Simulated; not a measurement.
# V vacancy in Li₃VO₄: how the atoms around it move

A V vacancy in Li₃VO₄, a crystal with space group Pmn2₁: charge state −2, in a supercell of 63 atoms whose total spin moment was set to 3 μB. The atoms were relaxed with PBEsol.

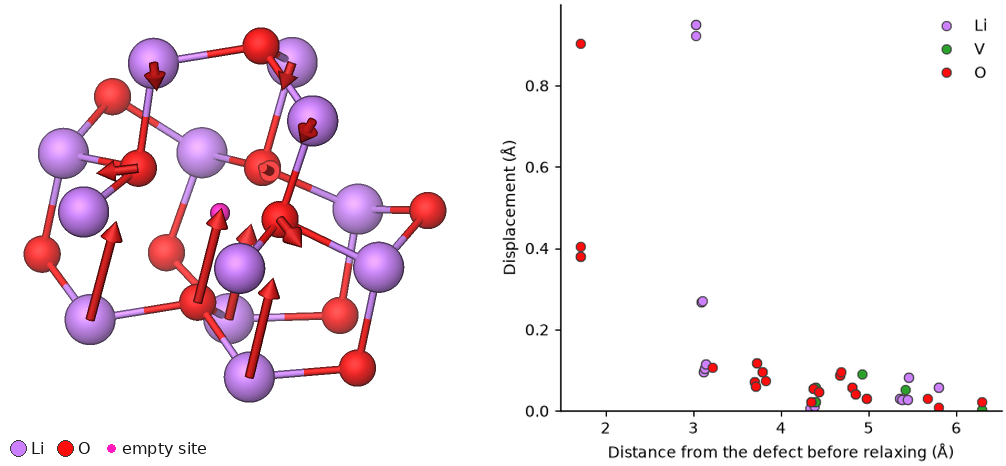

Left: the surroundings of the defect before relaxing, with arrows 2 times as long as the displacements. Right: how far each atom moves.

The nearest neighbours of the empty site are four O. Some of them move toward it and others away: O from 1.71–1.72 Å to 0.81–2.05 Å. The largest displacement is 0.95 Å; beyond 4.8 Å, half the shortest distance between a defect and its periodic image, no atom moves by more than 0.10 Å.

Cost of the run (relaxation of atoms, PBEsol, spin-polarised, Li24V7O32, 63 atoms, charge -2, k-mesh 1×1×1, cutoff 420 eV): 3.6 min of wall time on 4 threads of Arm Neoverse V1, shared host.
